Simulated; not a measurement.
# The GaAs/GaP superlattice along [001]: levels across the interface, part 2 of 3

How do the two sides of the GaAs/GaP superlattice along [001] line up?

DFT, LDA, plane-wave PAW, default files, scalar-relativistic.

So far: The starting structure; Relaxing the atoms.

## Step 3: Layer-resolved bands, DOS and potential

The main run: states along the in-plane path, weighed by the side they lie on, with the projected DOS and the planar potential.

Input file input.yaml:

```yaml
crystal:
  lattice:
    - [3.8540855109, 0.0, 0.0]
    - [0.0, 3.8540855109, 0.0]
    - [0.0, 0.0, 22.1264807777]
  atoms:
    - { symbol: Ga, position: [0.0, 0.0, 0.0004492599] }
    - { symbol: As, position: [0.5, 0.0, 0.0652223217] }
    - { symbol: Ga, position: [0.5, 0.5, 0.1298965138] }
    - { symbol: As, position: [0.0, 0.5, 0.1946580588] }
    - { symbol: Ga, position: [0.0, 0.0, 0.2594176057] }
    - { symbol: As, position: [0.5, 0.0, 0.3241771525] }
    - { symbol: Ga, position: [0.5, 0.5, 0.3889386975] }
    - { symbol: As, position: [0.0, 0.5, 0.4536128896] }
    - { symbol: Ga, position: [0.0, 0.0, 0.5183859514] }
    - { symbol: P, position: [0.5, 0.0, 0.5786163003] }
    - { symbol: Ga, position: [0.5, 0.5, 0.6389358423] }
    - { symbol: P, position: [0.0, 0.5, 0.6991738268] }
    - { symbol: Ga, position: [0.0, 0.0, 0.7594176057] }
    - { symbol: P, position: [0.5, 0.0, 0.8196613845] }
    - { symbol: Ga, position: [0.5, 0.5, 0.879899369] }
    - { symbol: P, position: [0.0, 0.5, 0.940218911] }
kpoints:
  mp_grid: { grid: [6, 6, 2] }
scf:
  occupations: { method: fermi_dirac, width: 0.02 }
  n_extra_bands: 17
hamiltonian:
  xc: lda
  pseudopotentials: { kind: paw }
output:
  forces: true
  stress: true
  write_potential: true
  volumetric_format: []
  dos:
    projected: true
    de: 0.05
    e_range: [-30, 12]
    nscf_kmesh: { grid: [10, 10, 2] }
    method: { smearing: { sigma: 0.1, scheme: gaussian } }
  eigenstates:
    kpoints:
      - [0.5, 0.5, 0.0]
      - [0.46428571, 0.46428571, 0.0]
      - [0.42857143, 0.42857143, 0.0]
      - [0.39285714, 0.39285714, 0.0]
      - [0.35714286, 0.35714286, 0.0]
      - [0.32142857, 0.32142857, 0.0]
      # [... 26 more points ...]
      - [0.5, 0.4, 0.0]
      - [0.5, 0.45, 0.0]
    e_range: [-8.0, 6.0]
    unfold:
      supercell_matrix: [[1, 0, 0], [0, 1, 0], [0, 0, 1]]
      layers: { axis: 3, edges: [0.13456, 0.31942, 0.63927, 0.81942] }
```

On the command line:

```
dft run input.yaml --threads 3 --pin off --max-ram 8192MiB --backend cpu --events-out ev --progress --plain --runs-dir out
```

Numbers of over 12 decimals in the logs are rounded to 6 here.

The log of the run:

```text
[...]
Crystal: 16 atoms, lattice volume = 328.666 Å³
Basis set: ecut = 420 eV, 6465 PW (Γ)
Bands: 109, of which v1, the nominal top of the filled ones, is band 92 counted from 1 (91 counted from 0)
Symmetry: 8 space group operations
[...]
k-points: 20 of 72
[...]
SCF iter   1: F=—  HF=-51660.112040 eV  |F-HF|=—  |Δ(HF+E_count)|=         —  Δρ=5.99e-3  dr2=1.33e-1  ethr=1.77e-3  ⟨swp⟩=7.2  Hψ=8891  notcnv=0  defer=21
[...]
SCF iter   8: F=-51660.070750 eV  HF=-51660.070750 eV  |F-HF|=7.51e-9  |Δ(HF+E_count)|=   2.41e-7  Δρ=4.06e-6  dr2=5.18e-8  ethr=5.43e-11  ⟨swp⟩=16.4  Hψ=19232  notcnv=0
SCF 1 converged in 8 iterations: F = -51660.070750 eV  dr2 = 5.18e-8
[...]
NSCF: frozen V_eff on 42 k-points
[...]
SCF converged after 8 iterations
Free energy (F): -51660.070750 eV
[...]
Internal energy: -51660.070750 eV  (E = F + TS)
E sigma→0 (E₀):  -51660.070750 eV
Fermi energy:    8.598359 eV
[...]
--- Forces (eV/Å), atoms counted from 1 ---
  atom   1  Ga     0.00000000     0.00000000     0.00039303
  atom   2  As     0.00000000     0.00000000     0.00270064
  atom   3  Ga    -0.00000000     0.00000000    -0.00104232
  atom   4  As    -0.00000000     0.00000000    -0.00053912
  atom   5  Ga    -0.00000000     0.00000000     0.00000000
  atom   6  As     0.00000000     0.00000000     0.00053912
  atom   7  Ga     0.00000000     0.00000000     0.00104232
  atom   8  As    -0.00000000     0.00000000    -0.00270064
  atom   9  Ga    -0.00000000     0.00000000    -0.00039303
  atom  10  P      0.00000000     0.00000000    -0.00322190
  atom  11  Ga     0.00000000     0.00000000     0.00102590
  atom  12  P      0.00000000     0.00000000     0.00024289
  atom  13  Ga    -0.00000000     0.00000000     0.00000000
  atom  14  P      0.00000000     0.00000000    -0.00024289
  atom  15  Ga     0.00000000     0.00000000    -0.00102590
  atom  16  P     -0.00000000     0.00000000     0.00322190
  max |Σ_I F_I| component: 1.31e-27 eV/Å
--- Stress (GPa, compression-positive) ---
        1.286374       0.000000       0.000000
        0.000000       1.286374       0.000000
        0.000000       0.000000       0.006265
  P = ⅓ Tr σ = 0.8597 GPa (8.597 kbar)
--- Band table (eV; the first three rows and the last of 20) ---
  k-point 0: bands = [... 88 lower, 7.3327, 7.8671, 8.0498, 8.0498, 9.1550, 9.1641, 9.2035, 9.4408, ... 13 higher]
  k-point 1: bands = [... 88 lower, 7.6361, 7.6361, 7.9541, 7.9541, 9.1611, 9.1802, 9.5087, 9.6713, ... 13 higher]
  k-point 2: bands = [... 88 lower, 7.3584, 7.3758, 7.3850, 7.9608, 9.5158, 9.8635, 10.0116, 10.0470, ... 13 higher]
  k-point 19: bands = [... 88 lower, 4.9284, 4.9516, 4.9953, 4.9953, 9.4972, 9.4972, 9.6348, 9.6348, ... 13 higher]
```

The job ended after 2.1 min (3 threads of Intel Xeon at 2.80GHz (Skylake/Cascade Lake), shared host; peak memory 1.6 GiB; 5.2 min of CPU time).

The column dr2 measures how far the density is from self-consistency, as an energy; F and HF (Harris–Foulkes) agree once it is small.

Numbers from this step:

| Property | Result |
| --- | --- |
| free energy | -51660.0708 eV |
| Fermi energy | 8.598 eV |
| pressure | 0.8597 GPa |
| gap on the k-mesh | 1.105 eV |
| zero of energy | valence-band maximum |
| share of occupied states in no projected shell | 0.0023 of the occupied states in the window |

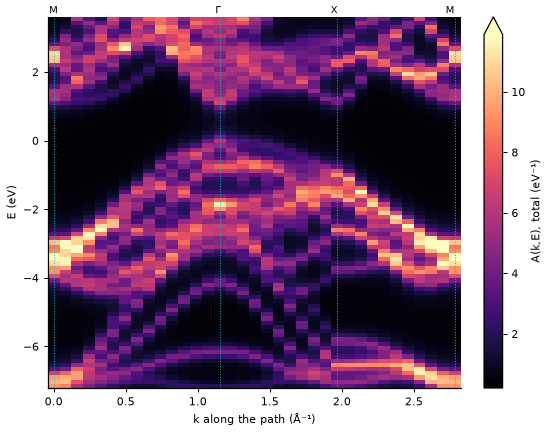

A(k,E), total over k along the path and E. Zero: valence-band maximum.

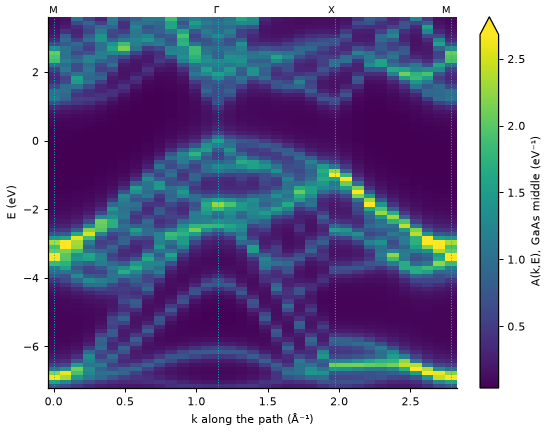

A(k,E), GaAs middle over k along the path and E. Zero: valence-band maximum.

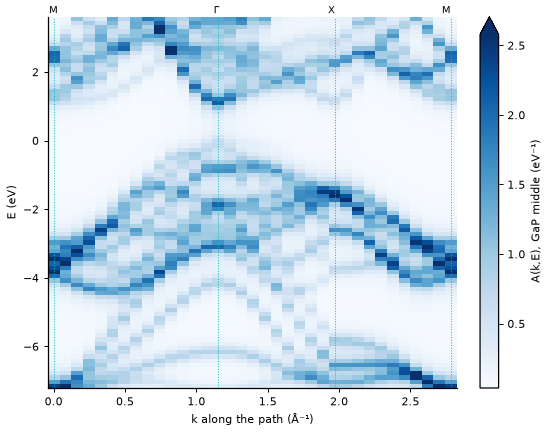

A(k,E), GaP middle over k along the path and E. Zero: valence-band maximum.

Peaks of A(k,E) at the labelled points: for each region the eleven nearest the zero at most, each over 6 % of that point's highest, less those above the energy where the solved bands run out; weight and spread sum the levels within three half widths or 0.3 eV, so near peaks share levels. Peaks of the spectral function, the first 40 of 84 rows:

| point | weight on | E (eV) | A (1/eV) | weight near the peak | rms spread of levels (eV) |
| --- | --- | --- | --- | --- | --- |
| M | total | -7.03 | 10.07 | 8 | 0.153 |
| M | total | -3.79 | 9.537 | 12 | 0.208 |
| M | total | -3.43 | 17.2 | 11 | 0.204 |
| M | total | -2.99 | 10.54 | 8 | 0.204 |
| M | total | 1.23 | 5.86 | 4 | 0.118 |
| M | total | 1.41 | 5.961 | 4 | 0.118 |
| M | total | 2.37 | 11.31 | 8 | 0.119 |
| M | total | 2.55 | 11.28 | 8 | 0.119 |
| M | GaAs middle | -6.87 | 2.785 | 1.426 | 0.06 |
| M | GaAs middle | -3.39 | 3.379 | 2.683 | 0.23 |
| M | GaAs middle | -2.99 | 2.348 | 1.779 | 0.19 |
| M | GaAs middle | 1.23 | 1.078 | 0.73 | 0.118 |
| M | GaAs middle | 1.41 | 1.077 | 0.73 | 0.118 |
| M | GaAs middle | 2.37 | 2.039 | 1.451 | 0.118 |
| M | GaAs middle | 2.55 | 2.063 | 1.451 | 0.118 |
| M | GaP middle | -3.81 | 2.601 | 2.172 | 0.2 |
| M | GaP middle | -3.45 | 2.698 | 1.855 | 0.174 |
| M | GaP middle | -2.99 | 1.517 | 1.094 | 0.204 |
| M | GaP middle | 1.23 | 1.043 | 0.721 | 0.118 |
| M | GaP middle | 1.41 | 1.09 | 0.721 | 0.118 |
| M | GaP middle | 2.37 | 2.123 | 1.478 | 0.117 |
| M | GaP middle | 2.55 | 2.071 | 1.478 | 0.117 |
| Γ | total | -2.69 | 6.665 | 6 | 0.248 |
| Γ | total | -2.47 | 6.69 | 4 | 0.121 |
| Γ | total | -1.89 | 11.48 | 6 | 0.068 |
| Γ | total | -0.77 | 8.008 | 4 | 0.061 |
| Γ | total | -0.01 | 5.823 | 3 | 0.086 |
| Γ | total | 1.13 | 7.473 | 4 | 0.117 |
| Γ | total | 1.63 | 4.721 | 4 | 0.217 |
| Γ | total | 1.91 | 6.087 | 5 | 0.252 |
| Γ | total | 2.29 | 5.968 | 6 | 0.318 |
| Γ | total | 2.69 | 5.596 | 6 | 0.315 |
| Γ | total | 3.05 | 6.224 | 6 | 0.289 |
| Γ | GaAs middle | -2.45 | 1.816 | 0.788 | 0.044 |
| Γ | GaAs middle | -1.89 | 2.284 | 1.152 | 0.062 |
| Γ | GaAs middle | -0.79 | 1.279 | 0.62 | 0.06 |
| Γ | GaAs middle | -0.01 | 1.539 | 0.783 | 0.077 |
| Γ | GaAs middle | 1.13 | 0.683 | 0.376 | 0.136 |
| Γ | GaAs middle | 1.39 | 0.667 | 0.459 | 0.196 |
| Γ | GaAs middle | 1.91 | 1.587 | 1.157 | 0.209 |

The DOS has structure finer than the step of the table below, so its rows give means over 2 eV, whole bins alone (the curve runs from -16.9 to 3.28 eV). Peaks (eV: height): total -14.9: 299; Ga 4p -3.9: 3.17, -2.9: 3.81, -1.9: 3.41, 2.3: 4.52; P 3p -6.9: 4.03, -2.5: 4.08, -2.0: 4.32, -1.3: 3.07; As 4p -6.7: 3.18, -2.9: 3.74, -1.8: 3.93, -1.3: 3.69; Ga 4s -10.9: 1.24, -6.8: 6.63, -5.4: 1.11, 2.3: 2.93.

The DOS by E, zero at the valence-band maximum; means over each step; 7 of 8 lines; values in states/eV/cell:

| E (eV) | total | Ga 4p | P 3p | As 4p | Ga 4s | As 4s | P 3s |
| --- | --- | --- | --- | --- | --- | --- | --- |
| -14 | 26.6 | 0.0186 | 0.0482 | 0.0567 | 0.0185 | 0.0557 | 0.0223 |
| -12 | 3.80 | 0.794 | 0.0728 | 0.0832 | 0.822 | 1.23 | 0.663 |
| -10 | 4.16 | 1.07 | 0.0636 | 0.0369 | 0.382 | 1.06 | 1.36 |
| -8 | 0.543 | 0.0312 | 0.173 | 0.0694 | 0.252 | 0.00423 | 0.00750 |
| -6 | 5.95 | 0.590 | 1.27 | 1.32 | 2.22 | 0.224 | 0.259 |
| -4 | 6.28 | 1.93 | 2.01 | 1.56 | 0.438 | 0.128 | 0.142 |
| -2 | 9.92 | 2.85 | 3.25 | 3.29 | 0.249 | 0.0757 | 0.0724 |
| 0 | 1.32 | 0.268 | 0.348 | 0.656 | 0.0124 | 0.00455 | 0.00407 |
| 2 | 7.21 | 2.19 | 0.912 | 0.825 | 1.56 | 0.435 | 0.508 |

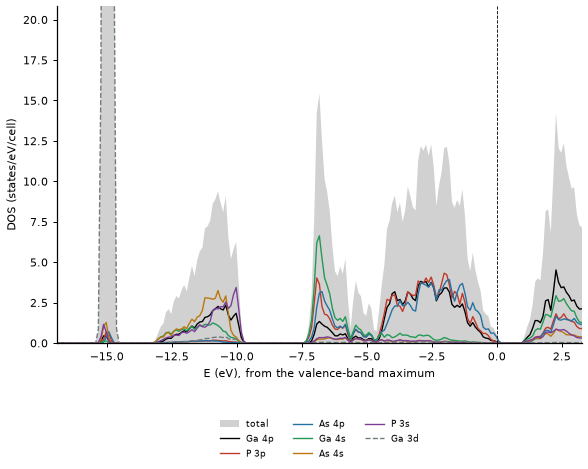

DOS against E. The peaks of deep states run off the scale.

Sums over each group's atoms; a table of it gives point samples, which can step over narrow peaks. The DOS of the group by E, zero at the valence-band maximum; 7 of 17 lines; values in states/eV:

| E (eV) | other atoms: Ga 4p | other atoms: P 3p | other atoms: As 4p | other atoms: Ga 4s | other atoms: As 4s | other atoms: P 3s | GaP middle: P 3p |
| --- | --- | --- | --- | --- | --- | --- | --- |
| -14 | 0 | 0 | 0 | 0 | 0 | 0 | 0 |
| -12 | 0.559 | 0.0567 | 0.0641 | 0.628 | 0.749 | 0.485 | 0.0186 |
| -10 | 0.998 | 0.0333 | 0.0178 | 0.164 | 0.261 | 1.83 | 0.0100 |
| -8 | 0 | 0 | 0 | 0 | 0 | 0 | 0 |
| -6 | 0.388 | 0.717 | 0.761 | 1.11 | 0.184 | 0.221 | 0.236 |
| -4 | 2.12 | 2.04 | 1.53 | 0.309 | 0.0846 | 0.105 | 0.690 |
| -2 | 2.43 | 2.96 | 2.71 | 0.206 | 0.0604 | 0.0582 | 1.01 |
| 0 | 0.0583 | 0.0624 | 0.245 | 5.4e-5 | 3.6e-5 | 1.4e-5 | 0.0131 |
| 2 | 1.97 | 0.762 | 0.612 | 1.36 | 0.409 | 0.508 | 0.248 |

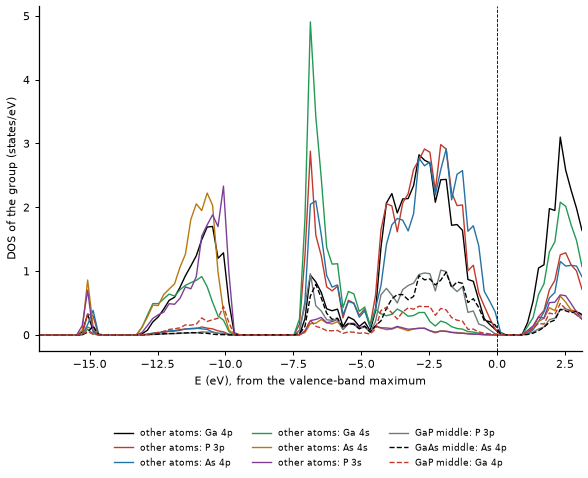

DOS of the group, plotted against E.

Simulated valence spectra by photon energy, shown to 13 eV, since a deeper line would dwarf them at some energies; the 100 % can be that line's tail at the edge; this run's widths, added to any smearing of the DOS itself: Gaussian 0.3 eV, Lorentzian 0.1 eV plus 0.08 an eV of depth. Intensity against binding energy, zero at the valence-band maximum; values in % of the maximum within 13 eV:

| binding energy (eV) | 21.2 eV | 150 eV | 1486.7 eV | 2984.3 eV | 5414.7 eV |
| --- | --- | --- | --- | --- | --- |
| 0 | 11.4 | 3.14 | 7.53 | 7.44 | 5.57 |
| 2 | 99.7 | 17.6 | 55.3 | 58.9 | 45.8 |
| 4 | 57.5 | 13.6 | 40.3 | 45.0 | 38.1 |
| 6 | 28.9 | 12.3 | 40.6 | 52.9 | 53.1 |
| 8 | 5.01 | 10.2 | 16.2 | 16.2 | 14.5 |
| 10 | 7.69 | 25.9 | 53.9 | 61.7 | 58.8 |
| 12 | - | 52.0 | 74.6 | 71.9 | 64.5 |

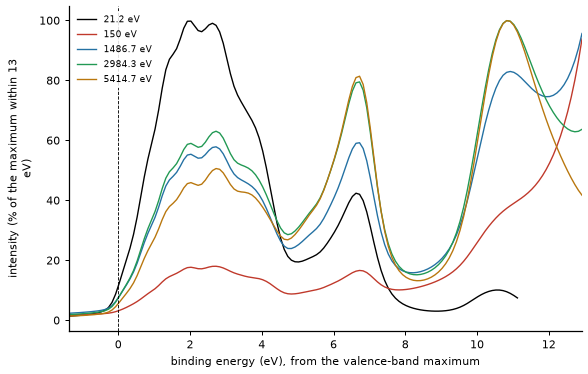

Intensity, plotted against binding energy.

Maxima picked by a test of local sharpness, so broad peaks and shoulders can be missing; peaks within 0.45 eV of a curve's cut are left out. Valence peaks, by row:

| photon energy (eV) | binding energy (eV) | height (% of the maximum within 13 eV) | main shell | its share (%) |
| --- | --- | --- | --- | --- |
| 21.2 | 10.55 | 10.08 | Ga 4p | 63.01 |
| 21.2 | 6.65 | 42.46 | As 4p | 69.1 |
| 21.2 | 2.6 | 99.03 | As 4p | 62.16 |
| 21.2 | 2 | 100 | As 4p | 63.86 |
| 150 | 14.95 | 909.4 | Ga 3d | 99.87 |
| 150 | 6.75 | 16.61 | Ga 3d | 40.56 |
| 150 | 2.7 | 18.01 | P 3p | 50.32 |
| 150 | 2 | 17.68 | P 3p | 51.85 |
| 1487 | 14.95 | 803.8 | Ga 3d | 99.15 |
| 1487 | 10.9 | 82.96 | As 4s | 32.6 |
| 1487 | 6.7 | 59.39 | Ga 4s | 47.34 |
| 1487 | 2.7 | 57.88 | As 4p | 46.38 |
| 1487 | 2 | 55.43 | As 4p | 50.65 |
| 2984 | 14.95 | 406.9 | Ga 3d | 97.53 |
| 2984 | 10.85 | 100 | As 4s | 46.34 |
| 2984 | 6.7 | 79.76 | Ga 4s | 59.22 |
| 2984 | 2.7 | 63.03 | As 4p | 49.05 |
| 2984 | 2 | 59.05 | As 4p | 54.74 |
| 5415 | 14.95 | 164.7 | Ga 3d | 93.53 |
| 5415 | 10.85 | 100 | As 4s | 55.41 |
| 5415 | 6.7 | 81.63 | Ga 4s | 67.93 |
| 5415 | 2.75 | 50.64 | As 4p | 46.28 |
| 5415 | 2 | 45.93 | As 4p | 53.86 |

The planar mean, electrostatic potential oscillates, so the rows of the table below give means over windows of 2.88 Å about each position, cut where the curve ends. Its maxima inside the range that stand out by 2 % of the span (Å: eV): 1.5: -0.434, 4.3: -0.433, 7.2: -0.455, 10.0: -0.423, 13.7: -2.86, 16.4: -2.87, 19.9: -2.87. Its minima: 2.8: -2.83, 5.8: -2.83, 8.6: -2.83, 12.8: -6.41, 15.5: -6.42, 18.1: -6.42, 20.8: -6.42.

From the valence-band maximum. Table of planar mean, electrostatic potential by z; means over each step:

| z (Å) | planar mean, electrostatic potential (eV) |
| --- | --- |
| 1.44 | -2.14 |
| 4.32 | -2.13 |
| 7.20 | -2.13 |
| 10.08 | -2.14 |
| 12.96 | -3.93 |
| 15.84 | -3.94 |
| 18.72 | -3.95 |
| 21.60 | -4.51 |

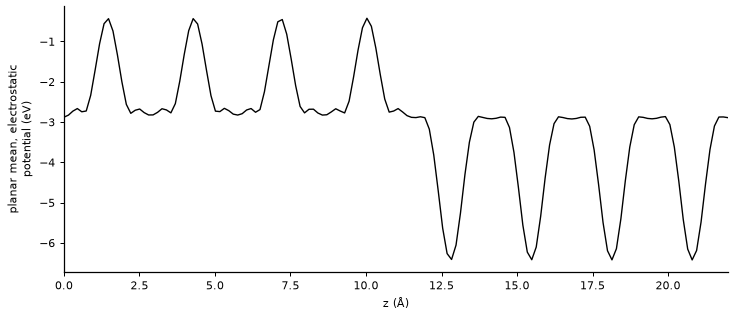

Planar mean, electrostatic potential, plotted against z.

Shapes are the site's partial DOS without matrix elements, which overweights lines from ligand s bands. The intensity by emission energy less the core level's binding energy, zero at the valence-band maximum; read off at these points; 7 of 15 lines; values in % of the unpolarised maximum:

| emission energy less the core level's binding energy (eV) | Ga K-beta valence | Ga K-beta valence, E along x | Ga K-beta valence, E along y | Ga K-beta valence, E along z | Ga L3-N1 | As K-beta valence | As K-beta valence, E along x |
| --- | --- | --- | --- | --- | --- | --- | --- |
| -16.0 | 5.06 | 5.03 | 5.03 | 5.12 | 2.75 | 2.96 | 2.92 |
| -15.0 | 7.24 | 7.20 | 7.20 | 7.33 | 4.41 | 3.83 | 3.78 |
| -14.0 | 10.5 | 10.4 | 10.4 | 10.6 | 7.63 | 4.24 | 4.18 |
| -13.0 | 17.4 | 17.2 | 17.2 | 17.7 | 17.3 | 4.94 | 4.87 |
| -12.0 | 29.1 | 28.8 | 28.8 | 29.6 | 30.5 | 6.25 | 6.16 |
| -11.0 | 38.8 | 38.5 | 38.5 | 39.4 | 34.5 | 7.63 | 7.50 |
| -10.8 | 39.3 | 39.0 | 39.0 | 39.8 | 33.0 | 7.89 | 7.75 |
| -10.7 | 39.3 | 39.0 | 39.0 | 39.7 | 31.9 | 8.02 | 7.88 |
| -10.0 | 34.1 | 34.0 | 34.0 | 34.3 | 21.8 | 9.19 | 8.99 |
| -9.0 | 22.7 | 22.7 | 22.7 | 22.8 | 15.6 | 12.8 | 12.4 |
| -8.0 | 20.2 | 20.1 | 20.1 | 20.2 | 27.9 | 21.3 | 20.6 |
| -7.0 | 26.4 | 26.4 | 26.4 | 26.5 | 88.4 | 36.6 | 35.5 |
| -6.0 | 32.9 | 32.8 | 32.8 | 33.0 | 74.5 | 44.9 | 44.2 |
| -5.0 | 44.9 | 44.8 | 44.8 | 45.1 | 39.5 | 50.6 | 50.1 |
| -4.0 | 75.1 | 74.9 | 74.9 | 75.5 | 27.7 | 70.4 | 69.9 |
| -3.0 | 98.1 | 97.6 | 97.6 | 98.9 | 22.7 | 93.0 | 92.4 |
| -2.6 | 99.9 | 99.5 | 99.5 | 101 | 19.8 | 98.3 | 98.0 |
| -2.0 | 92.7 | 92.4 | 92.4 | 93.4 | 14.8 | 99.1 | 99.7 |
| -1.0 | 60.8 | 60.9 | 60.9 | 60.5 | 7.36 | 78.4 | 81.1 |
| 0.0 | 29.3 | 29.6 | 29.6 | 28.7 | 3.16 | 43.8 | 46.2 |
| 1.0 | 14.6 | 14.7 | 14.7 | 14.4 | 1.94 | 21.8 | 22.9 |

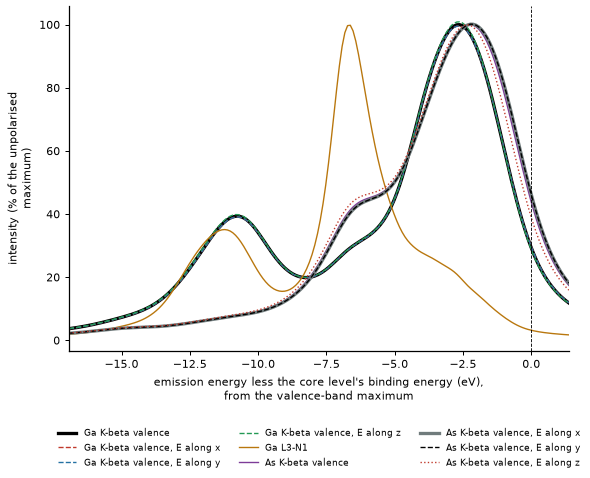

Intensity against emission energy less the core level's binding energy.

Broadened DOS, unweighted empty DOS against E, zero at the valence-band maximum; read off at these points:

| E (eV) | broadened DOS, unweighted empty DOS (states/eV/cell) |
| --- | --- |
| -0.97 | 0 |
| -0.77 | 0 |
| -0.57 | 0 |
| -0.37 | 0 |
| -0.17 | 0 |
| 0.03 | 0 |
| 0.13 | 0 |
| 0.33 | 3.9e-4 |
| 0.53 | 0.00712 |
| 0.73 | 0.0658 |
| 0.93 | 0.330 |
| 1.13 | 1.02 |
| 1.33 | 2.19 |
| 1.53 | 3.67 |
| 1.83 | 6.43 |
| 2.03 | 8.55 |
| 2.23 | 10.6 |
| 2.43 | 11.6 |
| 2.63 | 11.2 |

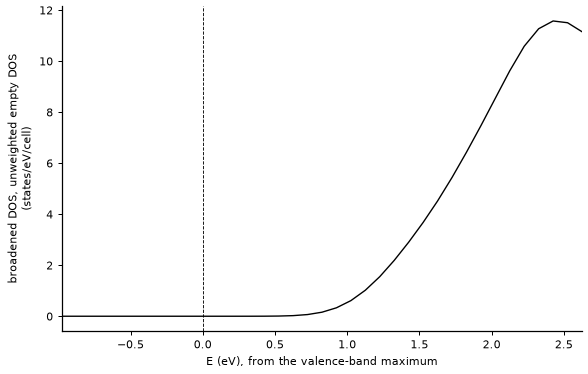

Broadened DOS, unweighted empty DOS, plotted against E.

Recipe: projected DOS times atomic cross section and asymmetry factor (unpolarised light, 90° from the beam), occupied states only, Fermi edge at 20 K, a Lorentzian width of 0.1 eV growing by 0.08 eV per eV of binding energy, and a resolution of 0.3 eV. Curves are cut 10 eV under the photon energy, above any shell that the free atom's threshold puts out of reach, or at the lower edge of the window: 11.2 eV at 21.2 eV, 16.9 eV at 150 eV, 16.9 eV at 1486.7 eV, 16.9 eV at 2984.3 eV and 16.9 eV at 5414.7 eV. Matrix elements of the solid and inelastic losses aren't modelled, nor non-dipole terms, which matter above 3 keV.

How the area divides among the shells (%):

| shell | 21.2 eV | 150 eV | 1486.7 eV | 2984.3 eV | 5414.7 eV |
| --- | --- | --- | --- | --- | --- |
| Ga 4s | 0.2 | 0.5 | 4.1 | 10.2 | 18.8 |
| Ga 4p | 17.2 | 0.3 | 2.4 | 3.9 | 4.5 |
| Ga 3d | 0.0 | 95.5 | 78.9 | 58.1 | 35.4 |
| As 4s | 0.1 | 0.5 | 4.2 | 10.7 | 20.1 |
| As 4p | 62.3 | 0.5 | 5.6 | 9.5 | 11.4 |
| P 3s | 1.1 | 0.8 | 3.2 | 6.0 | 8.6 |
| P 3p | 19.1 | 1.9 | 1.6 | 1.5 | 1.2 |

(Part 2 of 3 ends here.)

[Logs are printed without paths, hosts, clocks, repeated set-up lines and the standing remarks that a program may print on its own settings, such as how far it seeks lower states.]

[Hosts, paths, dates, database ids (printed as entryN), source tags and the programs' standing remarks are cut or masked in the printed files.]

[Maps of the electrostatic potential energy from the program leave out the sawtooth potential of an applied field or a dipole correction, so their vacuum need not be flat; work functions include it.]
